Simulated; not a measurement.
**Rh12H4C: geometry relaxation (part 1 of 3)**

System: Rh12H4C (slab, 17 atoms in the cell).
Method: DFT PBE+D3(BJ), scalar-relativistic, plane waves, PAW, no spin polarisation.

The structure derives from an entry of the Crystallography Open Database. The input holds or restrains some coordinates. Forces given for the steps count only the free coordinates. It belongs to a series of runs on one base structure; here: 1 CH4 a cell, tilted, over a hollow Rh-Rh-Rh site.

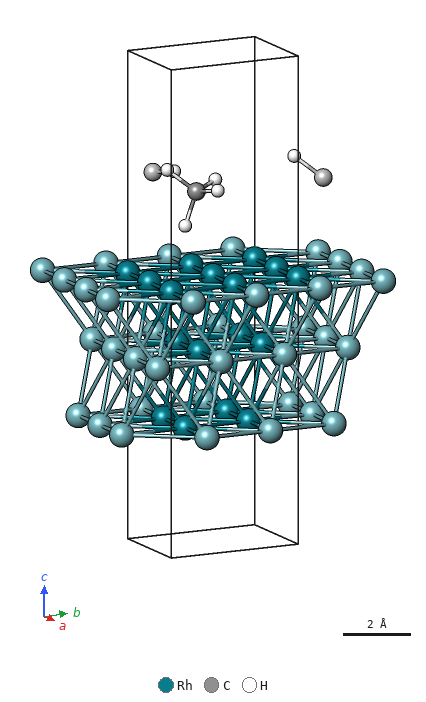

Figure 1. The structure as given in the input (ball-and-stick view of the cell of the calculation, with the vacuum cut short, seen slightly off an axis; neighbours outside the cell are drawn fainter). An atom can appear more than once, as a periodic image.

Input
```yaml
crystal:
  lattice:
    - [5.3647950069, 0.0, 0.0]
    - [-2.6823975034, 4.646048762, 0.0]
    - [0.0, 0.0, 24.1020367805]
  atoms:
    - { symbol: Rh, position: [0.3333333333, 0.1666666667, 0.3319221555] }
    - { symbol: Rh, position: [0.3333333333, 0.6666666667, 0.3319221555] }
    - { symbol: Rh, position: [0.8333333333, 0.1666666667, 0.3319221555] }
    - { symbol: Rh, position: [0.8333333333, 0.6666666667, 0.3319221555] }
    - { symbol: Rh, position: [0.6666666667, 0.3333333333, 0.4211793425] }
    - { symbol: Rh, position: [0.6666666667, 0.8333333333, 0.4211793425] }
    - { symbol: Rh, position: [0.1666666667, 0.3333333333, 0.4211793425] }
    - { symbol: Rh, position: [0.1666666667, 0.8333333333, 0.4211793425] }
    - { symbol: Rh, position: [0.0, 0.5, 0.5104272244] }
    - { symbol: Rh, position: [0.0, 0.0, 0.5104272244] }
    - { symbol: Rh, position: [0.5, 0.5, 0.5104272244] }
    - { symbol: Rh, position: [0.5, 0.0, 0.5104272244] }
    - { symbol: C, position: [0.8942897209, 0.2339506373, 0.6313423166] }
    - { symbol: H, position: [0.8333333333, 0.1666666667, 0.5875991255] }
    - { symbol: H, position: [1.1290851196, 0.3218880413, 0.6365576435] }
    - { symbol: H, position: [0.8395449819, 0.4018872313, 0.642183724] }
    - { symbol: H, position: [0.7751954486, 0.04536061, 0.6590329224] }
basis:
  ecutwfc: 420
kpoints:
  mp_grid: { grid: [4, 4, 1] }
hamiltonian:
  xc: pbe
  dispersion: d3bj
scf:
  occupations: { method: gaussian, width: 0.1 }
output:
  forces: true
  eigenvalues: true
  write_density: true
  write_potential: true
  elf: true
  volumetric_format: npy
relax:
  adjacent_minimum: "off"
  f_tol: 0.04
  max_steps: 100
  constraints: [{ sites: [0, 1, 2, 3] }]
efield:
  axis: 3
  dipole_correction: true
  ramp_width: 0.04
```

Machine: 4 threads of Intel Xeon @ 2.50GHz (Skylake/Cascade Lake), 32 GiB of memory available, shared host.

Launched with:
```bash
dft run input.yaml --threads 4 --pin off --max-ram 10240MiB --backend cpu --events-out ev --progress --plain --runs-dir out
```

What the program printed
```
Engine: dft, x86_64-unknown-linux-gnu
Pseudopotentials: kind: paw
Pseudopotential: Rh, paw, valence charge 17, recommended cutoff 420 eV (normal), Rh.paw
Pseudopotential: C, paw, valence charge 4, recommended cutoff 420 eV (normal), C.paw
Pseudopotential: H, paw, valence charge 1, recommended cutoff 420 eV (normal), H.paw
Functional definition: PBE
  parameter kappa = 0.804
  parameter beta = 0.06672455060314922
  exchange = pbe_x(kappa = kappa, mu = beta*pi^2/3)
  correlation = pbe_c(beta = beta)
Crystal: 17 atoms, lattice volume = 600.746 Å³
Basis set: ecut = 420 eV, 11667 PW (Γ), exchange–correlation on 72×72×324 points (8 copies of the dense FFT grid, shifted against one another)
Bands: 128, of which v1, the nominal top of the filled ones, is band 106 counted from 1 (105 counted from 0)
Symmetry: 1 space group operations
Space group: P1 (ITA 1), of the structure as read, at distance tolerance 8.4e-5 Å
k-points: 10 of 16 (time reversal used)
Non-local potential: Rh, projectors of the file, l = 0: 3, l = 1: 2, l = 2: 2, l = 3: 1
Non-local potential: C, projectors of the file, l = 0: 2, l = 1: 2, l = 2: 1
Non-local potential: H, projectors of the file, l = 0: 2, l = 1: 1
PAW form: soft (Blöchl's): semilocal exchange-correlation on the pseudo side does not see the compensation charge
PAW one-centre angular grid: Rh, 590 points (default); XC on 64 Gauss nodes
PAW one-centre angular grid: C, 110 points (default); XC on 64 Gauss nodes
PAW one-centre angular grid: H, 110 points (default); XC on 64 Gauss nodes
Initial density: superposition of atomic densities (neutral atoms: chi_scale 0, normalization atom), corrected by the library's trained network
Initial wavefunctions: pseudopotential atomic-orbital guess
Functional: x = pbe(κ = 0.804, μ = 0.2195149727645171), c = pbe(β = 0.06672455060314922)
SCF iter   1: F=—  HF=-77149.283430 eV  |F-HF|=—  |Δ(HF+E_count)|=         —  Δρ=6.23e-3  dr2=1.23e0  ethr=1.77e-3  p=0.122 e·Å  D=3.67e-2 V/Å  ΔV_dip=-0.88 eV  dr2_dipole=3.32e-1  V_vac-E_F(+/−)=3.97/4.86 eV  ⟨swp⟩=8.2  Hψ=5327  notcnv=0  defer=20
efield: sawtooth ramp at fractional position 0.9755 (placed from the atoms, in the widest stretch of the axis that holds none; the zero of the levels goes with the place), width 0.0400; the density the first Hamiltonian is built on has a dipole p = 0.122 e·Å; the dipole correction subtracts the counter field D = 3.67e-2 V/Å, which shifts the + side's vacuum level by -0.88 eV against the − side's; the planar-averaged density in the ramp window peaks in size at 1.7e-5 e/Å³
preconditioner: auto → LDOS  [metal: Δε(μ)=0.051 eV  Ē_g=5.601 eV  σ=0.100 eV  W_gap=0.28  n_scr=106 (ndim 8)  ℏωp=16.3 eV  f_vac=0.620  D(μ)=25.34/eV (n_scr^D=230)  β→1.0]
SCF iter   2: F=—  HF=-77149.284667 eV  |F-HF|=—  |Δ(HF+E_count)|=   1.24e-3  Δρ=3.20e-3  dr2=8.81e-2  ethr=5.79e-4  p=0.124 e·Å  D=3.74e-2 V/Å  ΔV_dip=-0.90 eV  dr2_dipole=1.02e-2  V_vac-E_F(+/−)=4.18/5.09 eV  ⟨swp⟩=2.0  Hψ=1504  notcnv=0  defer=91
SCF iter   3: F=—  HF=-77149.285883 eV  |F-HF|=—  |Δ(HF+E_count)|=   1.22e-3  Δρ=1.81e-3  dr2=4.26e-2  ethr=4.15e-5  p=0.113 e·Å  D=3.40e-2 V/Å  ΔV_dip=-0.82 eV  dr2_dipole=9.69e-5  V_vac-E_F(+/−)=4.24/5.06 eV  ⟨swp⟩=2.3  Hψ=2048  notcnv=0  defer=91
SCF iter   4: F=—  HF=-77149.281066 eV  |F-HF|=—  |Δ(HF+E_count)|=   4.82e-3  Δρ=7.20e-4  dr2=4.65e-3  ethr=2.01e-5  p=0.112 e·Å  D=3.36e-2 V/Å  ΔV_dip=-0.81 eV  dr2_dipole=1.51e-5  V_vac-E_F(+/−)=4.27/5.08 eV  ⟨swp⟩=2.2  Hψ=1742  notcnv=0  defer=91
SCF iter   5: F=—  HF=-77149.282440 eV  |F-HF|=—  |Δ(HF+E_count)|=   1.37e-3  Δρ=3.20e-4  dr2=2.36e-3  ethr=2.19e-6  p=0.109 e·Å  D=3.28e-2 V/Å  ΔV_dip=-0.79 eV  dr2_dipole=2.70e-7  V_vac-E_F(+/−)=4.28/5.07 eV  ⟨swp⟩=2.7  Hψ=2047  notcnv=0  defer=88
SCF iter   6: F=—  HF=-77149.282391 eV  |F-HF|=—  |Δ(HF+E_count)|=   4.91e-5  Δρ=1.71e-4  dr2=4.63e-4  ethr=1.11e-6  p=0.107 e·Å  D=3.22e-2 V/Å  ΔV_dip=-0.78 eV  dr2_dipole=5.48e-6  V_vac-E_F(+/−)=4.30/5.07 eV  ⟨swp⟩=1.3  Hψ=1253  notcnv=0  defer=88
SCF iter   7: F=—  HF=-77149.282440 eV  |F-HF|=—  |Δ(HF+E_count)|=   4.94e-5  Δρ=6.02e-5  dr2=4.98e-5  ethr=2.18e-7  p=0.107 e·Å  D=3.22e-2 V/Å  ΔV_dip=-0.78 eV  dr2_dipole=1.08e-5  V_vac-E_F(+/−)=4.30/5.08 eV  ⟨swp⟩=2.4  Hψ=1776  notcnv=0  defer=85
SCF iter   8: F=-77149.282459 eV  HF=-77149.282461 eV  |F-HF|=2.52e-6  |Δ(HF+E_count)|=   2.06e-5  Δρ=2.97e-5  dr2=7.54e-6  ethr=1.89e-8  p=0.107 e·Å  D=3.23e-2 V/Å  ΔV_dip=-0.78 eV  dr2_dipole=9.99e-8  V_vac-E_F(+/−)=4.30/5.08 eV  ⟨swp⟩=23.3  Hψ=12669  notcnv=0
SCF 1 converged in 8 iterations: F = -77149.282459 eV  dr2 = 7.54e-6
  greatest PAW one-centre occupation: 1.000 electrons in one spin orbital (limit 2), on the Rh atom at site 7 (counted from 0), in its partial waves of l = 0
relax step   1: F+E_penalty+E_count = -77149.28245853 eV  Δ(F+E_penalty+E_count) = +0.000e0 eV  max|allowed force component| = 9.749e-1 eV/Å  Δτ_max = 0.0000 Å  (8 SCF iters, dr2 threshold 4.00e-5 eV, accepted)
Initial density: handed on by an earlier stage of this run
Initial wavefunctions: those handed on with the density
iter 1 solved again at ethr=3.75e-4 eV; its pass at ethr=3.10e-3 eV (dr2=7.96e-1 eV) is discarded
SCF iter   1: F=—  HF=-77149.486966 eV  |F-HF|=—  |Δ(HF+E_count)|=         —  Δρ=1.23e-2  dr2=8.01e-1  ethr=3.75e-4  p=0.107 e·Å  D=3.23e-2 V/Å  ΔV_dip=-0.78 eV  dr2_dipole=3.06e-2  V_vac-E_F(+/−)=4.28/5.06 eV  ⟨swp⟩=2.0  Hψ=4124  notcnv=0  defer=87
efield: sawtooth ramp at fractional position 0.9755 (handed on by an earlier solve), width 0.0400; the density the first Hamiltonian is built on has a dipole p = 0.107 e·Å; the dipole correction subtracts the counter field D = 3.23e-2 V/Å, which shifts the + side's vacuum level by -0.78 eV against the − side's; the planar-averaged density in the ramp window peaks in size at 6.8e-6 e/Å³
preconditioner: auto → LDOS  [metal: Δε(μ)=0.053 eV  Ē_g=5.664 eV  σ=0.100 eV  W_gap=0.29  n_scr=106 (ndim 8)  ℏωp=16.3 eV  f_vac=0.620  D(μ)=24.83/eV (n_scr^D=218)  β→1.0]
SCF iter   2: F=—  HF=-77149.405029 eV  |F-HF|=—  |Δ(HF+E_count)|=   8.19e-2  Δρ=3.83e-3  dr2=1.10e-1  ethr=3.75e-4  p=0.041 e·Å  D=1.23e-2 V/Å  ΔV_dip=-0.30 eV  dr2_dipole=3.41e-3  V_vac-E_F(+/−)=4.77/5.07 eV  ⟨swp⟩=3.0  Hψ=2005  notcnv=0  defer=87
SCF iter   3: F=—  HF=-77149.366517 eV  |F-HF|=—  |Δ(HF+E_count)|=   3.85e-2  Δρ=1.05e-3  dr2=9.16e-3  ethr=5.17e-5  p=0.084 e·Å  D=2.54e-2 V/Å  ΔV_dip=-0.61 eV  dr2_dipole=8.01e-7  V_vac-E_F(+/−)=4.46/5.07 eV  ⟨swp⟩=3.0  Hψ=2157  notcnv=0  defer=92
SCF iter   4: F=—  HF=-77149.367006 eV  |F-HF|=—  |Δ(HF+E_count)|=   4.89e-4  Δρ=4.68e-4  dr2=3.68e-3  ethr=4.32e-6  p=0.084 e·Å  D=2.54e-2 V/Å  ΔV_dip=-0.61 eV  dr2_dipole=1.34e-4  V_vac-E_F(+/−)=4.46/5.08 eV  ⟨swp⟩=2.2  Hψ=1773  notcnv=0  defer=92
SCF iter   5: F=—  HF=-77149.366715 eV  |F-HF|=—  |Δ(HF+E_count)|=   2.91e-4  Δρ=2.14e-4  dr2=5.09e-4  ethr=1.73e-6  p=0.082 e·Å  D=2.48e-2 V/Å  ΔV_dip=-0.60 eV  dr2_dipole=1.59e-6  V_vac-E_F(+/−)=4.48/5.08 eV  ⟨swp⟩=2.0  Hψ=1778  notcnv=0  defer=92
SCF iter   6: F=—  HF=-77149.366792 eV  |F-HF|=—  |Δ(HF+E_count)|=   7.69e-5  Δρ=1.15e-4  dr2=2.02e-4  ethr=2.40e-7  p=0.081 e·Å  D=2.44e-2 V/Å  ΔV_dip=-0.59 eV  dr2_dipole=2.29e-6  V_vac-E_F(+/−)=4.49/5.08 eV  ⟨swp⟩=2.5  Hψ=1854  notcnv=0  defer=92
SCF iter   7: F=-77149.366828 eV  HF=-77149.366825 eV  |F-HF|=3.21e-6  |Δ(HF+E_count)|=   3.28e-5  Δρ=3.16e-5  dr2=1.01e-5  ethr=2.80e-8  p=0.080 e·Å  D=2.40e-2 V/Å  ΔV_dip=-0.58 eV  dr2_dipole=5.06e-8  V_vac-E_F(+/−)=4.50/5.08 eV  ⟨swp⟩=22.5  Hψ=13185  notcnv=0
SCF 2 converged in 7 iterations: F = -77149.366828 eV  dr2 = 1.01e-5
relax step   2: F+E_penalty+E_count = -77149.36682783 eV  Δ(F+E_penalty+E_count) = -8.437e-2 eV  max|allowed force component| = 1.805e-1 eV/Å  Δτ_max = 0.1934 Å  (7 SCF iters, dr2 threshold 5.94e-5 eV, accepted)
[... from here on the SCF iterations and repeated set-up lines of each step are left out, up to the last step ...]
SCF 3 converged in 9 iterations: F = -77149.403660 eV  dr2 = 2.55e-7
relax step   3: F+E_penalty+E_count = -77149.40366001 eV  Δ(F+E_penalty+E_count) = -3.683e-2 eV  max|allowed force component| = 1.430e-1 eV/Å  Δτ_max = 0.1939 Å  (9 SCF iters, dr2 threshold 2.04e-6 eV, accepted)
SCF 4 converged in 10 iterations: F = -77149.421944 eV  dr2 = 3.57e-8
relax step   4: F+E_penalty+E_count = -77149.42194427 eV  Δ(F+E_penalty+E_count) = -1.828e-2 eV  max|allowed force component| = 7.349e-2 eV/Å  Δτ_max = 0.2000 Å  (10 SCF iters, accepted)
SCF 5 converged in 9 iterations: F = -77149.429145 eV  dr2 = 5.22e-8
relax step   5: F+E_penalty+E_count = -77149.42914506 eV  Δ(F+E_penalty+E_count) = -7.201e-3 eV  max|allowed force component| = 1.918e-1 eV/Å  Δτ_max = 0.1998 Å  (9 SCF iters, accepted)
SCF 6 converged in 6 iterations: F = -77149.432194 eV  dr2 = 6.31e-6
relax step   6: F+E_penalty+E_count = -77149.43219381 eV  Δ(F+E_penalty+E_count) = -3.049e-3 eV  max|allowed force component| = 2.525e-1 eV/Å  Δτ_max = 0.1548 Å  (6 SCF iters, dr2 threshold 9.71e-6 eV, accepted)
SCF 7 converged in 5 iterations: F = -77149.437117 eV  dr2 = 1.74e-6
relax step   7: F+E_penalty+E_count = -77149.43711684 eV  Δ(F+E_penalty+E_count) = -4.923e-3 eV  max|allowed force component| = 6.924e-2 eV/Å  Δτ_max = 0.0572 Å  (5 SCF iters, dr2 threshold 6.38e-5 eV, accepted)
SCF 8 converged in 8 iterations: F = -77149.441710 eV  dr2 = 5.24e-8
relax step   8: F+E_penalty+E_count = -77149.44170965 eV  Δ(F+E_penalty+E_count) = -4.593e-3 eV  max|allowed force component| = 1.383e-2 eV/Å  Δτ_max = 0.1155 Å  (8 SCF iters, accepted)
SCF 9 converged in 8 iterations: F = -77149.444314 eV  dr2 = 3.32e-8
relax step   9: F+E_penalty+E_count = -77149.44431449 eV  Δ(F+E_penalty+E_count) = -2.605e-3 eV  max|allowed force component| = 1.504e-1 eV/Å  Δτ_max = 0.1090 Å  (8 SCF iters, accepted)
SCF 10 converged in 9 iterations: F = -77149.443770 eV  dr2 = 2.17e-8
relax step  10: F+E_penalty+E_count = -77149.44376992 eV  Δ(F+E_penalty+E_count) = +5.446e-4 eV  max|allowed force component| = 3.582e-1 eV/Å  Δτ_max = 0.1234 Å  (9 SCF iters, rejected (line search))
SCF 11 converged in 8 iterations: F = -77149.446935 eV  dr2 = 7.22e-8
relax step  11: F+E_penalty+E_count = -77149.44693479 eV  Δ(F+E_penalty+E_count) = -2.620e-3 eV  max|allowed force component| = 3.400e-2 eV/Å  Δτ_max = 0.0617 Å  (8 SCF iters, accepted)
SCF 12 converged in 8 iterations: F = -77149.449415 eV  dr2 = 6.42e-8
relax step  12: F+E_penalty+E_count = -77149.44941513 eV  Δ(F+E_penalty+E_count) = -2.480e-3 eV  max|allowed force component| = 1.187e-1 eV/Å  Δτ_max = 0.0975 Å  (8 SCF iters, accepted)
SCF 13 converged in 8 iterations: F = -77149.449603 eV  dr2 = 3.80e-8
relax step  13: F+E_penalty+E_count = -77149.44960340 eV  Δ(F+E_penalty+E_count) = -1.883e-4 eV  max|allowed force component| = 2.616e-1 eV/Å  Δτ_max = 0.1057 Å  (8 SCF iters, accepted)
SCF 14 converged in 5 iterations: F = -77149.452620 eV  dr2 = 9.00e-6
relax step  14: F+E_penalty+E_count = -77149.45261963 eV  Δ(F+E_penalty+E_count) = -3.016e-3 eV  max|allowed force component| = 5.132e-2 eV/Å  Δτ_max = 0.0475 Å  (5 SCF iters, dr2 threshold 6.84e-5 eV, accepted)
SCF 15 converged in 5 iterations: F = -77149.452626 eV  dr2 = 5.73e-8
relax step  15: F+E_penalty+E_count = -77149.45262607 eV  Δ(F+E_penalty+E_count) = -6.433e-6 eV  max|allowed force component| = 4.966e-2 eV/Å  Δτ_max = 0.0000 Å  (5 SCF iters, accepted)
SCF iter   1: F=—  HF=-77149.452246 eV  |F-HF|=—  |Δ(HF+E_count)|=         —  Δρ=1.60e-3  dr2=1.01e-2  ethr=3.36e-5  p=0.051 e·Å  D=1.52e-2 V/Å  ΔV_dip=-0.37 eV  dr2_dipole=8.23e-4  V_vac-E_F(+/−)=4.74/5.11 eV  ⟨swp⟩=3.0  Hψ=2393  notcnv=0  defer=97
efield: sawtooth ramp at fractional position 0.9755 (handed on by an earlier solve), width 0.0400; the density the first Hamiltonian is built on has a dipole p = 0.051 e·Å; the dipole correction subtracts the counter field D = 1.52e-2 V/Å, which shifts the + side's vacuum level by -0.37 eV against the − side's; the planar-averaged density in the ramp window peaks in size at 2.2e-6 e/Å³
preconditioner: auto → LDOS  [metal: Δε(μ)=0.042 eV  Ē_g=5.665 eV  σ=0.100 eV  W_gap=0.24  n_scr=106 (ndim 8)  ℏωp=16.3 eV  f_vac=0.614  D(μ)=26.72/eV (n_scr^D=254)  β→1.0]
SCF iter   2: F=—  HF=-77149.451819 eV  |F-HF|=—  |Δ(HF+E_count)|=   4.26e-4  Δρ=3.04e-4  dr2=5.45e-4  ethr=4.77e-6  p=0.055 e·Å  D=1.65e-2 V/Å  ΔV_dip=-0.40 eV  dr2_dipole=9.80e-5  V_vac-E_F(+/−)=4.71/5.11 eV  ⟨swp⟩=2.0  Hψ=1643  notcnv=0  defer=97
SCF iter   3: F=—  HF=-77149.451833 eV  |F-HF|=—  |Δ(HF+E_count)|=   1.41e-5  Δρ=2.03e-4  dr2=2.65e-4  ethr=2.57e-7  p=0.050 e·Å  D=1.51e-2 V/Å  ΔV_dip=-0.36 eV  dr2_dipole=1.14e-7  V_vac-E_F(+/−)=4.74/5.11 eV  ⟨swp⟩=3.3  Hψ=2531  notcnv=0  defer=97
SCF iter   4: F=—  HF=-77149.451785 eV  |F-HF|=—  |Δ(HF+E_count)|=   4.85e-5  Δρ=4.63e-5  dr2=3.16e-5  ethr=1.25e-7  p=0.052 e·Å  D=1.55e-2 V/Å  ΔV_dip=-0.37 eV  dr2_dipole=5.90e-7  V_vac-E_F(+/−)=4.73/5.11 eV  ⟨swp⟩=2.1  Hψ=1760  notcnv=0  defer=97
SCF iter   5: F=—  HF=-77149.452953 eV  |F-HF|=—  |Δ(HF+E_count)|=   1.17e-3  Δρ=3.12e-5  dr2=9.83e-6  ethr=1.49e-8  p=0.052 e·Å  D=1.56e-2 V/Å  ΔV_dip=-0.38 eV  dr2_dipole=2.83e-7  V_vac-E_F(+/−)=4.73/5.11 eV  ⟨swp⟩=2.2  Hψ=1758  notcnv=0  defer=97
SCF iter   6: F=—  HF=-77149.452954 eV  |F-HF|=—  |Δ(HF+E_count)|=   1.08e-6  Δρ=1.09e-5  dr2=2.48e-6  ethr=4.64e-9  p=0.052 e·Å  D=1.56e-2 V/Å  ΔV_dip=-0.38 eV  dr2_dipole=1.63e-8  V_vac-E_F(+/−)=4.73/5.11 eV  ⟨swp⟩=2.0  Hψ=1772  notcnv=0  defer=97
SCF iter   7: F=—  HF=-77149.452954 eV  |F-HF|=—  |Δ(HF+E_count)|=   5.65e-7  Δρ=4.73e-6  dr2=5.19e-7  ethr=1.17e-9  p=0.052 e·Å  D=1.56e-2 V/Å  ΔV_dip=-0.38 eV  dr2_dipole=6.39e-8  V_vac-E_F(+/−)=4.73/5.11 eV  ⟨swp⟩=2.0  Hψ=1780  notcnv=0  defer=97
SCF iter   8: F=-77149.452955 eV  HF=-77149.452955 eV  |F-HF|=1.12e-7  |Δ(HF+E_count)|=   5.15e-7  Δρ=2.29e-6  dr2=8.23e-8  ethr=4.72e-11  p=0.052 e·Å  D=1.56e-2 V/Å  ΔV_dip=-0.38 eV  dr2_dipole=8.43e-9  V_vac-E_F(+/−)=4.73/5.11 eV  ⟨swp⟩=17.1  Hψ=10464  notcnv=0
SCF 16 converged in 8 iterations: F = -77149.452955 eV  dr2 = 8.23e-8
relax step  16: F+E_penalty+E_count = -77149.45295510 eV  Δ(F+E_penalty+E_count) = -3.290e-4 eV  max|allowed force component| = 2.536e-2 eV/Å  Δτ_max = 0.0328 Å  (8 SCF iters, accepted)
```

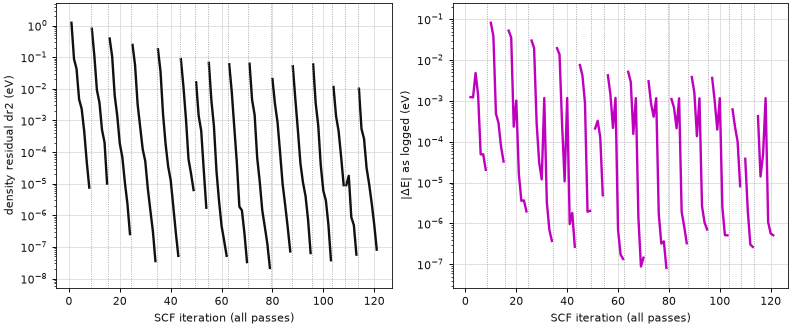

Figure 2. Convergence of the self-consistent field: density residual dr2 and size of the energy change against the SCF iteration. The dotted lines part the SCF passes of the relaxation: geometry steps, rejected trials and re-solves on a re-selected basis. The 16 passes take 5 to 10 iterations each, 121 in all.

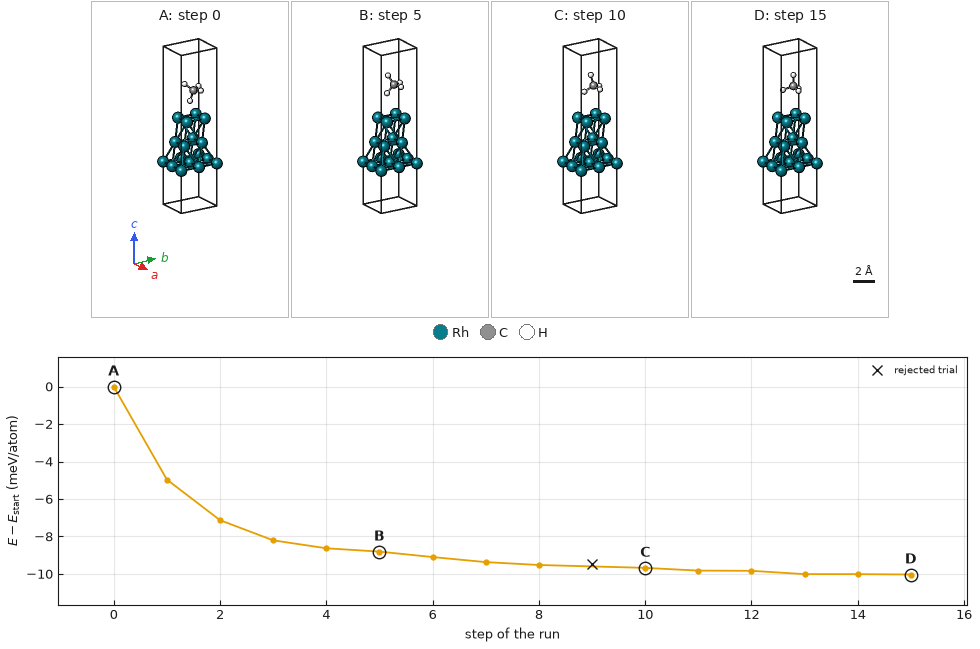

Figure 3. Frames of the restrained relaxation (ball-and-stick view of the cell of the calculation, with the vacuum cut short (origin shifted), seen slightly off an axis) above the curves, on which the letters mark them (the first geometry is step 0 here and step 1 in the log).

The PBE+D3(BJ) relaxation behind this (17 atoms in its input) took 7.4 min on 4 threads of Intel Xeon Platinum 8259CL (Skylake/Cascade Lake). The machine was shared with other jobs. The program was a development build.
